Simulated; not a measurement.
**Geometry relaxation, with input and output: SiH2F2**

- system: SiH2F2
- method: RKS PBE0-D4/def2-TZVP

Figures and captions count atoms from 1; the log counts them from 0 in places.

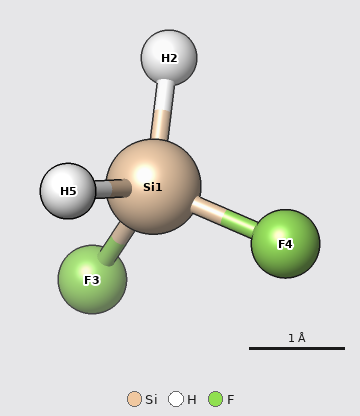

Figure 1. The input geometry (ball-and-stick view, seen at a tilt; atoms are numbered from 1 in the order of the input). Bond lengths as drawn: F–Si 1.59 Å and H–Si 1.47 to 1.48 Å.

Input:
```yaml
crystal:
  periodic: [false, false, false]
  atoms:
    - {symbol: Si, position_ang: [-0.668668, 1.071851, -1.481598]}
    - {symbol: H, position_ang: [0.139445, 2.056871, -0.749337]}
    - {symbol: F, position_ang: [0.255952, -0.011414, -2.195779]}
    - {symbol: F, position_ang: [-1.683416, 0.326331, -0.512733]}
    - {symbol: H, position_ang: [-1.487264, 1.677543, -2.553696]}
basis:
  gaussian: {orbitals: def2-TZVP}
hamiltonian: {xc: pbe0, dispersion: d4}
relax: {f_tol: 0.005, max_steps: 200}
```

Command:
```bash
dft run in.yaml --threads 8 --pin off --events-out ev --progress --plain --max-ram 19148MiB
```

Output:
```
Functional definition: PBE0
  name "PBE0"
  cite "Adamo & Barone, J. Chem. Phys. 110, 6158 (1999) doi:10.1063/1.478522"
  cite "Perdew, Burke & Ernzerhof, Phys. Rev. Lett. 77, 3865 (1996) doi:10.1103/PhysRevLett.77.3865"
  parent pbe
  parameter a = 0.25
  parameter kappa = 0.804
  parameter beta = 0.06672455060314922
  exchange = (1 - a)*pbe_x(kappa = kappa, mu = beta*pi^2/3) + a*exact_x
  correlation = pbe_c(beta = beta)
668 factors; their error is unknown
mean field evaluation 1: about -13339.1900 eV, gradient 4.1e1 eV
mean field evaluation 2: about -13336.1787 eV, gradient 6.3e1 eV
mean field evaluation 4: about -13341.4184 eV, gradient 4.0e-1 eV
mean field evaluation 8: about -13341.4749 eV, gradient 1.3e-1 eV
mean field -13341.47490893 eV, -490.2901597266 hartree, gradient 2.1e-5 eV, S^2 0.000000; 0 other end points of the search recorded, 0 dependent functions left out
the calculation of the forces begins
reference -13341.47493152 eV, -490.2901605569 hartree; 17, 17 occupied and 94, 94 virtual orbitals, 668 factors
relax step   1: F+E_penalty+E_count = -13341.52203156 eV  Δ(F+E_penalty+E_count) = +0.000e0 eV  max|allowed force component| = 6.753e-1 eV/Å  Δτ_max = 0.0000 Å  (23 SCF iters, accepted)
these checks for a lower state are left out or cut short: starts, cluster_reference, orbital_swaps, neighbouring_geometries, increment
668 factors; their error is unknown
mean field evaluation 16: about -13341.4170 eV, gradient 3.2e0 eV
mean field -13341.49844983 eV, -490.2910248387 hartree, gradient 9.1e-6 eV, S^2 0.000000; 0 other end points of the search recorded, 0 dependent functions left out
the calculation of the forces begins
reference -13341.49847249 eV, -490.2910256714 hartree; 17, 17 occupied and 94, 94 virtual orbitals, 668 factors
relax step   2: F+E_penalty+E_count = -13341.54558700 eV  Δ(F+E_penalty+E_count) = -2.356e-2 eV  max|allowed force component| = 1.530e-1 eV/Å  Δτ_max = 0.0360 Å  (26 SCF iters, accepted)
these checks for a lower state are left out or cut short: starts, cluster_reference, orbital_swaps, neighbouring_geometries, increment
668 factors; their error is unknown
mean field -13341.49922663 eV, -490.2910533858 hartree, gradient 2.7e-5 eV, S^2 0.000000; 0 other end points of the search recorded, 0 dependent functions left out
the calculation of the forces begins
reference -13341.49924926 eV, -490.2910542173 hartree; 17, 17 occupied and 94, 94 virtual orbitals, 668 factors
relax step   3: F+E_penalty+E_count = -13341.54637154 eV  Δ(F+E_penalty+E_count) = -7.845e-4 eV  max|allowed force component| = 3.457e-2 eV/Å  Δτ_max = 0.0067 Å  (26 SCF iters, accepted)
these checks for a lower state are left out or cut short: starts, cluster_reference, orbital_swaps, neighbouring_geometries, increment
668 factors; their error is unknown
mean field evaluation 32: about -13341.4994 eV, gradient 6.2e-5 eV
mean field -13341.49938405 eV, -490.2910591708 hartree, gradient 9.1e-6 eV, S^2 0.000000; 0 other end points of the search recorded, 0 dependent functions left out
the calculation of the forces begins
reference -13341.49940668 eV, -490.2910600025 hartree; 17, 17 occupied and 94, 94 virtual orbitals, 668 factors
relax step   4: F+E_penalty+E_count = -13341.54654222 eV  Δ(F+E_penalty+E_count) = -1.707e-4 eV  max|allowed force component| = 1.526e-2 eV/Å  Δτ_max = 0.0027 Å  (21 SCF iters, accepted)
these checks for a lower state are left out or cut short: starts, cluster_reference, orbital_swaps, neighbouring_geometries, increment
668 factors; their error is unknown
mean field -13341.49938454 eV, -490.2910591889 hartree, gradient 3.3e-5 eV, S^2 0.000000; 0 other end points of the search recorded, 0 dependent functions left out
the calculation of the forces begins
reference -13341.49940718 eV, -490.2910600206 hartree; 17, 17 occupied and 94, 94 virtual orbitals, 668 factors
relax step   5: F+E_penalty+E_count = -13341.54654555 eV  Δ(F+E_penalty+E_count) = -3.322e-6 eV  max|allowed force component| = 2.340e-4 eV/Å  Δτ_max = 0.0002 Å  (17 SCF iters, accepted)
```

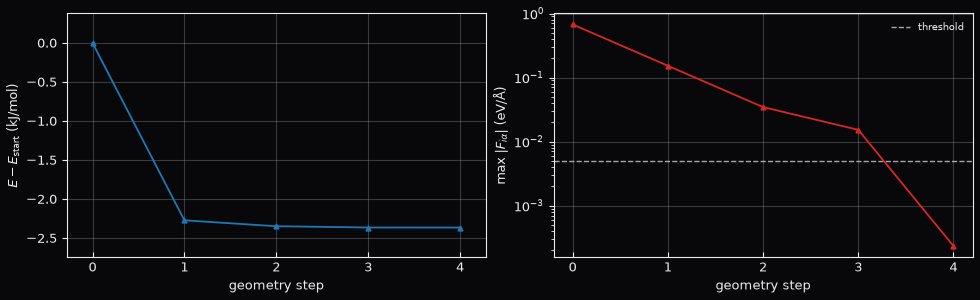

Figure 2. Progress of the relaxation, step by step (the first geometry is step 0 here and step 1 in the log).

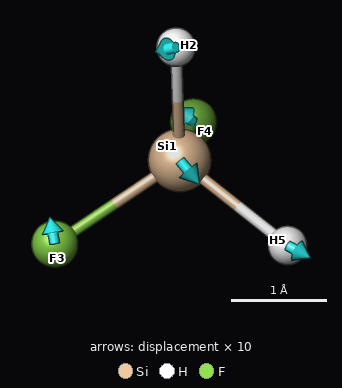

Figure 3. The starting structure with the displacements as teal arrows, magnified 10 times (ball-and-stick view, seen at a tilt). The two geometries are laid on each other by the best rigid fit. The atom that moves furthest after the best rigid fit is Si1 (0.034 Å). Largest moves by element: Si 0.034 Å, H 0.032 Å, F 0.030 Å. Among the contacts that change: Si1–F3 1.593 → 1.586 Å, Si1–H2 1.470 → 1.475 Å, Si1–H5 1.479 → 1.475 Å. Among the angles that change: H2–Si1–F3 111.1° → 108.5°, F3–Si1–H5 105.9° → 108.5°. Over 4 geometry steps the energy falls by 2.37 kJ/mol. Largest force component: 0.68 eV/Å at the start, 0.00023 eV/Å at the end. (Atoms are counted from 1 in the order of the input.)

```
668 factors; their error is unknown
mean field -13341.49938454 eV, -490.2910591889 hartree, gradient 3.3e-5 eV, S^2 0.000000; 1 other end points of the search recorded, 0 dependent functions left out
the calculation of the forces begins
reference -13341.49940718 eV, -490.2910600206 hartree; 17, 17 occupied and 94, 94 virtual orbitals, 668 factors
Total energy: -13341.54656818 eV, -490.2927931555 hartree
Atom 0 at    -0.688288     1.077679    -1.508775 Å, force    -0.000055    -0.000234     0.000057 eV/Å
Atom 1 at     0.140755     2.026184    -0.742360 Å, force    -0.000013     0.000125    -0.000045 eV/Å
Atom 2 at     0.264181    -0.005331    -2.167483 Å, force     0.000127    -0.000044    -0.000098 eV/Å
Atom 3 at    -1.657782     0.328894    -0.502093 Å, force    -0.000087     0.000025     0.000075 eV/Å
Atom 4 at    -1.502816     1.693755    -2.572432 Å, force     0.000028     0.000128     0.000010 eV/Å
Dipole moment:     0.002801     0.300351    -0.057047 e Å
```

Trajectory as extended XYZ (Å, eV, eV/Å), 5 frames, from step=1 to step=5:
```
5
Properties=species:S:1:pos:R:3:forces:R:3 step=1 energy=-13341.52203
Si   -0.6687    1.0719   -1.4816   -0.4329  -0.1434  -0.6753
H     0.1394    2.0569   -0.7493    0.1266  -0.1181   0.1756
F     0.2560   -0.0114   -2.1958   -0.0277   0.1661   0.3544
F    -1.6834    0.3263   -0.5127    0.2842   0.0357   0.0825
H    -1.4873    1.6775   -2.5537    0.0498   0.0597   0.0628
5
Properties=species:S:1:pos:R:3:forces:R:3 step=2 energy=-13341.54559
Si   -0.6894    1.0786   -1.5084    0.0461  -0.1530  -0.0460
H     0.1422    2.0222   -0.7400   -0.0022   0.0181  -0.0022
F     0.2700   -0.0038   -2.1717   -0.1362   0.1161   0.0929
F    -1.6614    0.3325   -0.4978    0.0701   0.0282  -0.0776
H    -1.5053    1.6917   -2.5753    0.0222  -0.0094   0.0330
5
Properties=species:S:1:pos:R:3:forces:R:3 step=3 energy=-13341.54637
Si   -0.6883    1.0774   -1.5087   -0.0014   0.0014  -0.0008
H     0.1393    2.0243   -0.7437    0.0283   0.0327   0.0265
F     0.2644   -0.0036   -2.1680    0.0185  -0.0309  -0.0113
F    -1.6580    0.3306   -0.5021   -0.0184  -0.0232   0.0202
H    -1.5014    1.6925   -2.5706   -0.0271   0.0200  -0.0346
5
Properties=species:S:1:pos:R:3:forces:R:3 step=4 energy=-13341.54654
Si   -0.6883    1.0779   -1.5088   -0.0001  -0.0153   0.0029
H     0.1408    2.0260   -0.7423    0.0019   0.0034   0.0015
F     0.2643   -0.0053   -2.1676   -0.0050   0.0054   0.0035
F    -1.6579    0.3290   -0.5020    0.0051   0.0037  -0.0053
H    -1.5028    1.6935   -2.5724   -0.0018   0.0026  -0.0026
5
Properties=species:S:1:pos:R:3:forces:R:3 step=5 energy=-13341.54655
Si   -0.6883    1.0777   -1.5088   -0.0001  -0.0002   0.0001
H     0.1408    2.0262   -0.7424    0.0000   0.0001   0.0000
F     0.2642   -0.0053   -2.1675    0.0001   0.0000  -0.0001
F    -1.6578    0.3289   -0.5021   -0.0001   0.0000   0.0001
H    -1.5028    1.6938   -2.5724    0.0000   0.0001   0.0000
```

Results in brief:

- outcome: converged
- total energy: −13341.5466 eV
- mean-field energy: −13341.4994 eV
- dispersion energy: −0.0472 eV
- SCF solution under orbital rotations: stable
- largest force (length of the vector) at the end: under 0.001 eV/Å
- dipole moment: 1.47 D
- hardware: 8 threads of Intel Xeon, 31 GiB of memory available, shared host
- wall time: 1.4 s (CPU time 7.7 s)
- peak memory: 0.53 GiB
